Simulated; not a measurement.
# WSe2: C on a Se site, part 3 of 4

Aim: put C on a Se site into a supercell of WSe2, relax it, and see where its spin, its levels and any extra charge sit.

DFT PBE, scalar-relativistic, plane waves, PAW.

## (4) The neutral defect

input.yaml

```yaml
crystal:
  lattice:
    - [9.87, 0.0, 0.0]
    - [-4.935, 8.547671, 0.0]
    - [0.0, 0.0, 12.97]
  atoms:
    - { symbol: W, position: [0.1112373846, 0.2222816415, 0.2492692827] }
    - { symbol: W, position: [0.1111410844, 0.5555319111, 0.2498914237] }
    - { symbol: W, position: [0.1111393572, 0.8889372354, 0.2498922857] }
    - { symbol: W, position: [0.444576439, 0.2223751109, 0.2498917706] }
    - { symbol: W, position: [0.4445764111, 0.5555308107, 0.2498905127] }
    - { symbol: W, position: [0.4445640694, 0.8889467423, 0.2498833875] }
    - { symbol: W, position: [0.7779832654, 0.222374089, 0.2498899431] }
    - { symbol: W, position: [0.7778993522, 0.5556152951, 0.2500305227] }
    - { symbol: W, position: [0.7779835979, 0.8889386889, 0.2498895087] }
    - { symbol: W, position: [0.2183749919, 0.1151222882, 0.7496647541], spin: 0.2 }
    - { symbol: W, position: [0.2184050034, 0.4366169214, 0.7496627157], spin: 0.2 }
    - { symbol: W, position: [0.2206182184, 0.776956076, 0.7465310159] }
    - { symbol: W, position: [0.5565701517, 0.1128961447, 0.7465279964] }
    - { symbol: W, position: [0.5569104838, 0.4451237635, 0.7471669829] }
    - { symbol: W, position: [0.5565653792, 0.7769744924, 0.7465239036] }
    - { symbol: W, position: [0.8968641769, 0.1150839811, 0.7496470472], spin: 0.2 }
    - { symbol: W, position: [0.8884003496, 0.4451012539, 0.747165145] }
    - { symbol: W, position: [0.8883922497, 0.776604777, 0.7471661862] }
    - { symbol: C, position: [0.111219027, 0.2222862574, 0.6821459382], spin: 0.2 }
    - { symbol: Se, position: [0.1106362332, 0.5506791215, 0.6185674269] }
    - { symbol: Se, position: [0.1106447217, 0.8932892244, 0.6185819616] }
    - { symbol: Se, position: [0.4402102444, 0.2228572711, 0.6185886491] }
    - { symbol: Se, position: [0.4402089189, 0.5506653931, 0.618572884] }
    - { symbol: Se, position: [0.4445687441, 0.8889401322, 0.6175950021] }
    - { symbol: Se, position: [0.7828342057, 0.2228778541, 0.6185556737] }
    - { symbol: Se, position: [0.7779057618, 0.5556069932, 0.6168996179] }
    - { symbol: Se, position: [0.782840361, 0.8932815869, 0.618558016] }
    - { symbol: Se, position: [0.2225942031, 0.1109195109, 0.120137861] }
    - { symbol: Se, position: [0.2225922398, 0.4450004013, 0.1201368912] }
    - { symbol: Se, position: [0.2222867198, 0.7778089585, 0.12022629] }
    - { symbol: Se, position: [0.5557049109, 0.1112272023, 0.1202266891] }
    - { symbol: Se, position: [0.555821241, 0.4445739355, 0.1202349047] }
    - { symbol: Se, position: [0.5557059193, 0.7778073379, 0.1202267566] }
    - { symbol: Se, position: [0.8885180889, 0.110923976, 0.1201361655] }
    - { symbol: Se, position: [0.8889385023, 0.444577453, 0.1202359736] }
    - { symbol: Se, position: [0.888940119, 0.7776917495, 0.1202352221] }
    - { symbol: Se, position: [0.1112397436, 0.2222788286, 0.8891441593] }
    - { symbol: Se, position: [0.1106744596, 0.5563157593, 0.8765924206] }
    - { symbol: Se, position: [0.110683542, 0.8876821451, 0.8765829999] }
    - { symbol: Se, position: [0.4458238184, 0.2228193558, 0.8765745772] }
    - { symbol: Se, position: [0.4458218478, 0.5563216243, 0.8765816985] }
    - { symbol: Se, position: [0.4445755835, 0.8889395238, 0.8746451829] }
    - { symbol: Se, position: [0.7772061793, 0.2228344805, 0.8765913844] }
    - { symbol: Se, position: [0.7779049035, 0.5556071965, 0.8776286394] }
    - { symbol: Se, position: [0.7772021002, 0.8876945097, 0.8765871241] }
    - { symbol: Se, position: [0.2219359712, 0.1115779214, 0.379364184] }
    - { symbol: Se, position: [0.2219354578, 0.4436870982, 0.3793623459] }
    - { symbol: Se, position: [0.2221918423, 0.7777610575, 0.3794011882] }
    - { symbol: Se, position: [0.5557537807, 0.1113225732, 0.3793993167] }
    - { symbol: Se, position: [0.555490741, 0.4444098058, 0.379509928] }
    - { symbol: Se, position: [0.5557545411, 0.777760237, 0.379398362] }
    - { symbol: Se, position: [0.8898283987, 0.1115791347, 0.3793603767] }
    - { symbol: Se, position: [0.8891038117, 0.444410161, 0.3795088797] }
    - { symbol: Se, position: [0.8891038963, 0.7780233047, 0.3795096586] }
magnetization:
  spin_polarized: true
basis:
  ecutwfc: 420
  fft_grid_basis: typed
kpoints:
  mp_grid: { grid: [3, 3, 1] }
hamiltonian:
  xc: pbe
  pseudopotentials: { kind: paw }
scf:
  occupations: { method: gaussian, width: 0.05 }
output:
  forces: true
  stress: false
  eigenvalues: true
  bader: true
  write_density: true
  volumetric_format: npy
  populations: true
```

The run is started by

```bash
$ dft run input.yaml --threads 8 --pin off --max-ram 16384MiB --backend cpu --events-out ev --progress --plain --runs-dir out
```

What it wrote:

```text
Warning: RAYON_NUM_THREADS=8 ignored (pool sized by the plan → 8); use --threads N
Engine: dft, x86_64-unknown-linux-gnu
Pseudopotentials: kind: paw
Pseudopotential: W, paw, valence charge 14, recommended cutoff 420 eV (normal), W.paw
Pseudopotential: C, paw, valence charge 4, recommended cutoff 420 eV (normal), C.paw
Pseudopotential: Se, paw, valence charge 16, recommended cutoff 420 eV (normal), Se.paw
Functional definition: PBE
  parameter kappa = 0.804
  parameter beta = 0.06672455060314922
  exchange = pbe_x(kappa = kappa, mu = beta*pi^2/3)
  correlation = pbe_c(beta = beta)
Crystal: 54 atoms, lattice volume = 1094.221 Å³
Basis set: ecut = 420 eV, 21415 PW (Γ), exchange–correlation on 144×144×180 points (8 copies of the dense FFT grid, shifted against one another)
Bands: 491, of which v1, the nominal top of the filled ones, is band 408 counted from 1 (407 counted from 0)
Symmetry: 1 space group operations
Space group: P1 (ITA 1), of the structure as read, at distance tolerance 1.0e-4 Å
Magnetic group: BNS 1.1 (UNI 1), of the structure as read, at distance tolerance 1.0e-4 Å
k-points: 5 of 9 (time reversal used)
Non-local potential: W, projectors of the file, l = 0: 3, l = 1: 2, l = 2: 2, l = 3: 1
Non-local potential: C, projectors of the file, l = 0: 2, l = 1: 2, l = 2: 1
Non-local potential: Se, projectors of the file, l = 0: 2, l = 1: 2, l = 2: 3, l = 3: 1
PAW form: soft (Blöchl's): semilocal exchange-correlation on the pseudo side does not see the compensation charge
PAW one-centre angular grid: W, 590 points (default); XC on 64 Gauss nodes
PAW one-centre angular grid: C, 110 points (default); XC on 64 Gauss nodes
PAW one-centre angular grid: Se, 590 points (default); XC on 64 Gauss nodes
Initial density: superposition of atomic densities (chi_scale 0.1, normalization cell)
Starting moments: Σ|m| = 0.8 μB on 4 of 54 sites
Initial wavefunctions: pseudopotential atomic-orbital guess
Functional: x = pbe(κ = 0.804, μ = 0.2195149727645171), c = pbe(β = 0.06672455060314922)
iter 1 solved again at ethr=2.29e-3 eV; its pass at ethr=3.10e-3 eV (dr2=1.87e1 eV) is discarded
SCF iter   1: F=—  HF=-378622.172471 eV  |F-HF|=—  |Δ(HF+E_count)|=         —  Δρ=1.80e-2 (↑1.78e-2 ↓1.80e-2)  dr2=1.88e1  dr2_m=3.27e-2  M=0.000 μB ∫|m|=0.128 μB  β_m=0.30  ethr=2.29e-3  ⟨swp⟩=1.8  Hψ=22621  notcnv=0
Mixer restart at iter 1: flushing history
preconditioner: auto → Resta (q_TF=auto, 2.598 Å⁻¹)  ε∞=6.2  [insulator: Δε(μ)=0.777 eV  Ē_g=8.854 eV  σ=0.050 eV  W_gap=1.00  n_scr=316 (ndim 8)  ℏωp=20.1 eV  f_vac=0.028  D(μ)=0.00/eV (n_scr^D=0)  ε∞_Penn≈6.2]
spin=Collinear: Resta preconditioning applied to the charge; magnetization (m = ρ↑ − ρ↓) channel mixes plain (no charge-response kernel on spin).
[... 11 lines left out ...]
SCF iter  13: F=—  HF=-378621.565442 eV  |F-HF|=—  |Δ(HF+E_count)|=   8.69e-7  Δρ=1.74e-6 (↑1.74e-6 ↓1.73e-6)  dr2=3.68e-7  dr2_m=8.31e-12  M=0.000 μB ∫|m|=0.000 μB  β_m=0.76  ethr=1.63e-10  ⟨swp⟩=2.0  Hψ=8760  notcnv=0  defer=758
SCF iter  14: F=—  HF=-378621.565443 eV  |F-HF|=—  |Δ(HF+E_count)|=   2.00e-7  Δρ=1.21e-6 (↑1.21e-6 ↓1.21e-6)  dr2=1.90e-7  dr2_m=2.80e-12  M=0.000 μB ∫|m|=0.000 μB  β_m=0.73  ethr=4.50e-11  ⟨swp⟩=2.0  Hψ=6476  notcnv=0  defer=758
SCF iter  15: F=-378621.565443 eV  HF=-378621.565443 eV  |F-HF|=9.78e-9  |Δ(HF+E_count)|=   4.04e-8  Δρ=6.16e-7 (↑6.16e-7 ↓6.10e-7)  dr2=4.72e-8  dr2_m=1.02e-12  M=0.000 μB ∫|m|=0.000 μB  ethr=1.23e-11  ⟨swp⟩=9.5  Hψ=19562  notcnv=0
SCF 1 converged in 15 iterations: F = -378621.565443 eV  dr2 = 4.72e-8
WARN: the starting moments were not kept: the SCF closed with an absolute magnetisation of 4.5e-6 μB, where they sum to 0.8 μB in size (4 sites). That is at most 0.1 of that sum. Measured as dr2_m measures the in/out step, that magnetisation stands 3.7e-13 eV from none, at or under the dr2_threshold of 1.0e-7 eV: it is no larger than a step whose dr2_m would equal this threshold. The system may hold no moment; this SCF shows only that its start led to no more than that. To try another start: raise the starting moments (crystal.atoms[].spin, magnetization.per_species, magnetization.initial_magnetization, or on a non-collinear deck that types none of these the spinor_matrix: blocks that start its atoms; where the total moment is fixed, keep their sum and leave initial_magnetization as it is; typed ones take the place of any that the run laid by itself, positive ones on a crystal's lanthanoids without a Hubbard term where scf.initial_density.shell_occupations: [] is typed) or, if the notice of its spin-set hold's release reads "site moments contracting" or "site moments show no strong build", lengthen the hold (scf.mixing.spin_hold: { on: { confirm: 4 } }). Each may lead to a state that holds a moment. A second SCF, from the converged charge density, with the starting moments and any scf.initial_density.shell_occupations laid on it anew, would have followed, and was not run: the deck does not ask for one (magnetization.retry_lost_moments is false, the default). To let it run, set magnetization.retry_lost_moments: true and run the deck again, where that key's refused combinations let it; where memory then withholds it, that run's warning says so.
SCF converged after 15 iterations
Magnetization: 0.0000 μB (408.0000 up, 408.0000 down)
Absolute magnetization: 0.0000 μB (∫|ρ↑−ρ↓|, with the PAW one-centre terms)
Spin contamination: 0.0000 ħ² per cell (⟨S²⟩ above its minimum at these occupations)
Per-site moments (μB) at R_I (Å): [(1.4884675309974817e-8, 1.0458761125043956), (-7.606922059984206e-9, 1.0458528548642771), (-2.527758743594839e-9, 1.0458477791892855), (-6.523784692208287e-9, 1.0458485528522676), (-2.712629163872644e-9, 1.0458546910766275), (2.437187030711041e-9, 1.0463839781730184), (-3.1731849714459642e-9, 1.0458549508452517), (3.8061391925058495e-9, 1.046341568572503), (-1.4806071403298567e-9, 1.045858213604759), (2.2634876531227302e-7, 0.8375755607602217), (2.2561905572908384e-7, 0.8376050108492961), (-7.847096174444495e-8, 1.0437539273698342), (-8.400940736309357e-8, 1.0437497358560308), (-7.463217593250571e-8, 1.0430234254330177), (-7.945726329459283e-8, 1.0437510970829276), (2.25592306722425e-7, 0.8376457932270392), (-7.345999941325982e-8, 1.0430133066856657), (-7.534086399471913e-8, 1.0430112317766491), (2.223442439582561e-7, 0.8375755607602217), (-4.7540253815567095e-8, 1.0430133066856657), (-4.748506548020545e-8, 1.0430112317766491), (-4.735962648814877e-8, 1.043028377079068), (-4.703919700692721e-8, 1.0430234254330177), (1.2908878264422538e-8, 1.0485098651930662), (-4.719912076655937e-8, 1.0430222168772785), (-1.1217736788696514e-8, 1.0454202594201438), (-4.741021295477045e-8, 1.0430331389035123), (-1.84041736481683e-9, 1.0459337519054022), (-2.112578929660667e-9, 1.0459366917721893), (-4.5209707575054876e-10, 1.0466271253416966), (-1.4549601478871745e-9, 1.046633936081683), (-8.464377582625412e-10, 1.0464191746448568), (-1.663487703226675e-9, 1.0466357802897999), (-1.982136580014815e-9, 1.0459406611837083), (-9.170942656223552e-10, 1.0464208881621693), (-9.809154435926848e-10, 1.0464209551510013), (-1.7088589975487276e-7, 1.0619582592706482), (-4.6293849366053546e-8, 1.0437539273698342), (-4.6166275451575574e-8, 1.0437741215321734), (-4.5941402992613105e-8, 1.0437780791362659), (-4.612878926034504e-8, 1.043774294752079), (1.74340637877593e-8, 1.0456405058701213), (-4.596726895793269e-8, 1.0437497358560308), (-6.343010171068914e-9, 1.0461112810811644), (-4.647741118775858e-8, 1.0437510970829276), (-3.754019994502138e-9, 1.0458761125043956), (-3.2055216152997886e-9, 1.0458778717765904), (-1.0251390329724252e-9, 1.0459732289416688), (-1.4430685098412496e-9, 1.0459716351997537), (-1.8294744847502567e-9, 1.0458485528522676), (-1.5902481492860505e-9, 1.045971527617435), (-3.734649316659701e-9, 1.045880135158794), (-2.2431081510154506e-9, 1.0458528548642771), (-2.700084454850028e-9, 1.0458477791892855)]
Free energy (F): -378621.565443 eV
Harris-Foulkes:  -378621.565443 eV  (|F-HF|=9.78e-9)
Internal energy: -378621.565443 eV  (E = F + TS)
E sigma→0 (E₀):  -378621.565443 eV
Fermi energy:    12.872314 eV
--- Per-component energies (eV) ---
  E_band       = -14969.267004
  E_kinetic    = 12375.424732
  E_local      = -101957.094254  (includes V_loc(G=0)·N_el)
  E_nonlocal   = -20795.444628
  E_hartree    = 48917.415532
  E_xc         = -8518.414981
  E_vxc        = -7819.477676  (∫ρ·V_xc dr)
  E_paw        = -221126.930478  (= ΣΔE_a)
  E_vpaw       = 5392.520153  (= ΣTr[D̂ρ^β])
  E_aug_tail   = -0.021747  (compensation charges beyond the density's cutoff)
  E_ewald      = -87516.499619
  E_smearing   = -0.000000  (= −TS)
  E_closure    = -0.000000  (closes the sum)
  Σ components = -378621.565443   (vs F -378621.565443, Δ=0.00e0)
--- Forces (eV/Å), atoms counted from 1 ---
  atom   1  W     -0.00049979    -0.00004511    -0.00410611
  atom   2  W     -0.00219252    -0.00006861    -0.00107025
  atom   3  W     -0.00097000    -0.00161240    -0.00107285
  atom   4  W      0.00095774     0.00163030    -0.00097441
  atom   5  W      0.00201493    -0.00022075    -0.00087954
  atom   6  W      0.00030828     0.00014746     0.00001620
  atom   7  W     -0.00092033     0.00187622    -0.00090888
  atom   8  W     -0.00002954    -0.00012511    -0.00080440
  atom   9  W      0.00129773    -0.00173629    -0.00081251
  atom  10  W      0.00388027    -0.00207398     0.00268367
  atom  11  W     -0.00302444    -0.00130569     0.00365551
  atom  12  W      0.00478960     0.00481068     0.00163372
  atom  13  W     -0.00322988    -0.00707704     0.00181002
  atom  14  W     -0.00685977    -0.00551542     0.00390143
  atom  15  W     -0.00805576     0.00204584     0.00190041
  atom  16  W      0.00450806     0.00628718     0.00703121
  atom  17  W      0.00582918    -0.00273659     0.00408088
  atom  18  W      0.00070764     0.00792042     0.00412188
  atom  19  C     -0.00074520    -0.00097000    -0.00013231
  atom  20  Se    -0.00011629    -0.00058661     0.00141875
  atom  21  Se    -0.00064969    -0.00112116     0.00007816
  atom  22  Se     0.00125491     0.00196370    -0.00054073
  atom  23  Se     0.00268140     0.00100096     0.00003120
  atom  24  Se     0.00034644     0.00014762    -0.00095919
  atom  25  Se     0.00001707     0.00035687     0.00140762
  atom  26  Se    -0.00068126     0.00006754    -0.00175903
  atom  27  Se     0.00053591    -0.00181903     0.00042048
  atom  28  Se    -0.00011041     0.00010209    -0.00021275
  atom  29  Se     0.00011099    -0.00002839    -0.00009060
  atom  30  Se     0.00058611     0.00024653     0.00082278
  atom  31  Se     0.00007395    -0.00072709     0.00073558
  atom  32  Se    -0.00032070    -0.00005130     0.00017107
  atom  33  Se    -0.00067574     0.00042709     0.00064245
  atom  34  Se    -0.00006019    -0.00007412     0.00003945
  atom  35  Se     0.00043001    -0.00027859     0.00018146
  atom  36  Se    -0.00014829     0.00042522     0.00015934
  atom  37  Se    -0.00306571    -0.00030303    -0.00846847
  atom  38  Se    -0.00171125    -0.00010714    -0.00303806
  atom  39  Se    -0.00152881    -0.00221455    -0.00222227
  atom  40  Se     0.00147397     0.00295146    -0.00155312
  atom  41  Se     0.00398874     0.00062703    -0.00131015
  atom  42  Se     0.00028628     0.00023004    -0.00185954
  atom  43  Se    -0.00150879     0.00116499    -0.00306614
  atom  44  Se    -0.00036210     0.00007504     0.00009753
  atom  45  Se     0.00117339    -0.00368201    -0.00201433
  atom  46  Se     0.00057355    -0.00025860    -0.00027649
  atom  47  Se     0.00018408     0.00055409    -0.00022559
  atom  48  Se     0.00055574     0.00022801     0.00059383
  atom  49  Se     0.00004350    -0.00066715     0.00067009
  atom  50  Se    -0.00064189    -0.00027401    -0.00008756
  atom  51  Se    -0.00061289     0.00035340     0.00072584
  atom  52  Se    -0.00040591    -0.00030765    -0.00017840
  atom  53  Se     0.00063459    -0.00038244    -0.00022581
  atom  54  Se    -0.00011708     0.00073018    -0.00016917
  max |Σ_I F_I| component: 1.19e-5 eV/Å
--- Band table (eV; the first three rows and the last of 10) ---
[... 4 lines left out ...]
--- Löwdin populations: 54 sites ---
  site symbol       q [e]    m [muB]
     0      W     13.6126     0.0000
     1      W     13.6133    -0.0000
     2      W     13.6133    -0.0000
     3      W     13.6133    -0.0000
     4      W     13.6133    -0.0000
     5      W     13.6117    -0.0000
     6      W     13.6133    -0.0000
     7      W     13.6144     0.0000
     8      W     13.6133    -0.0000
     9      W     13.4977     0.0000
    10      W     13.4977     0.0000
    11      W     13.6038    -0.0000
    12      W     13.6039    -0.0000
    13      W     13.6104    -0.0000
    14      W     13.6039    -0.0000
    15      W     13.4977     0.0000
    16      W     13.6104    -0.0000
    17      W     13.6104    -0.0000
    18      C      4.5434     0.0000
    19     Se     16.0925    -0.0000
    20     Se     16.0925    -0.0000
    21     Se     16.0925    -0.0000
    22     Se     16.0925    -0.0000
    23     Se     16.0967     0.0000
    24     Se     16.0924    -0.0000
    25     Se     16.0897    -0.0000
    26     Se     16.0924    -0.0000
    27     Se     16.0909     0.0000
    28     Se     16.0909     0.0000
    29     Se     16.0914     0.0000
    30     Se     16.0914     0.0000
    31     Se     16.0902     0.0000
    32     Se     16.0914     0.0000
    33     Se     16.0909     0.0000
    34     Se     16.0902     0.0000
    35     Se     16.0902     0.0000
    36     Se     16.0725    -0.0000
    37     Se     16.1000    -0.0000
    38     Se     16.1000    -0.0000
    39     Se     16.1000    -0.0000
    40     Se     16.0999    -0.0000
    41     Se     16.0861     0.0000
    42     Se     16.0999    -0.0000
    43     Se     16.0931    -0.0000
    44     Se     16.0999    -0.0000
    45     Se     16.0858    -0.0000
    46     Se     16.0858     0.0000
    47     Se     16.0890     0.0000
    48     Se     16.0890     0.0000
    49     Se     16.0877     0.0000
    50     Se     16.0890     0.0000
    51     Se     16.0858    -0.0000
    52     Se     16.0878     0.0000
    53     Se     16.0878    -0.0000
  spilling = 0.004417 (of n_electrons = 816.000000)
--- Bader charges: 54 sites ---
  site symbol  charge [e]  shift [e]    m [muB]
     0      W      1.0823     0.0024     0.0000
     1      W      1.0809     0.0024     0.0000
     2      W      1.0809     0.0024     0.0000
     3      W      1.0809     0.0024     0.0000
     4      W      1.0809     0.0024     0.0000
     5      W      1.0820     0.0024     0.0000
     6      W      1.0809     0.0024     0.0000
     7      W      1.0797     0.0024     0.0000
     8      W      1.0809     0.0024     0.0000
     9      W      1.2341     0.0020     0.0000
    10      W      1.2341     0.0020     0.0000
    11      W      1.0892     0.0023     0.0000
    12      W      1.0892     0.0023     0.0000
    13      W      1.0841     0.0024     0.0000
    14      W      1.0892     0.0023     0.0000
    15      W      1.2340     0.0020     0.0000
    16      W      1.0840     0.0024     0.0000
    17      W      1.0840     0.0024     0.0000
    18      C     -1.0648     0.0006     0.0000
    19     Se     -0.5444     0.0011     0.0000
    20     Se     -0.5445     0.0011     0.0000
    21     Se     -0.5445     0.0011     0.0000
    22     Se     -0.5445     0.0011     0.0000
    23     Se     -0.5479     0.0011     0.0000
    24     Se     -0.5444     0.0011     0.0000
    25     Se     -0.5419     0.0012     0.0000
    26     Se     -0.5444     0.0011     0.0000
    27     Se     -0.5407     0.0012     0.0000
    28     Se     -0.5408     0.0012     0.0000
    29     Se     -0.5401     0.0012     0.0000
    30     Se     -0.5401     0.0012     0.0000
    31     Se     -0.5390     0.0012     0.0000
    32     Se     -0.5402     0.0012     0.0000
    33     Se     -0.5408     0.0012     0.0000
    34     Se     -0.5390     0.0012     0.0000
    35     Se     -0.5390     0.0012     0.0000
    36     Se     -0.4565     0.0009     0.0000
    37     Se     -0.5499     0.0012     0.0000
    38     Se     -0.5499     0.0012     0.0000
    39     Se     -0.5499     0.0012     0.0000
    40     Se     -0.5499     0.0012     0.0000
    41     Se     -0.5361     0.0012     0.0000
    42     Se     -0.5499     0.0012     0.0000
    43     Se     -0.5406     0.0012     0.0000
    44     Se     -0.5499     0.0012     0.0000
    45     Se     -0.5350     0.0012     0.0000
    46     Se     -0.5350     0.0012     0.0000
    47     Se     -0.5391     0.0012     0.0000
    48     Se     -0.5391     0.0012     0.0000
    49     Se     -0.5385     0.0012     0.0000
    50     Se     -0.5391     0.0012     0.0000
    51     Se     -0.5350     0.0012     0.0000
    52     Se     -0.5385     0.0012     0.0000
    53     Se     -0.5385     0.0012     0.0000
  estimated error of the sums over rays = 7.7e-4 e
```

Wall time 3.1 min (8 threads of Intel Xeon 6975P-C (Granite Rapids), shared host); peak memory 10 GiB.

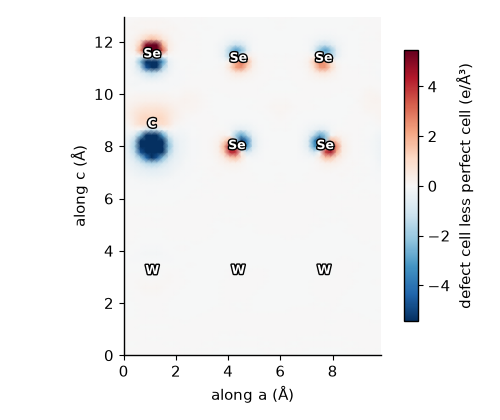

Density of the defect cell less that of the perfect one in a lattice plane of the grid's cell (edges 9.87 and 12.97 Å, at 0.222 of the third edge), which holds W and C and Se; moved atoms show as pairs of gain and loss.

(Part 3 of 4 ends here.)
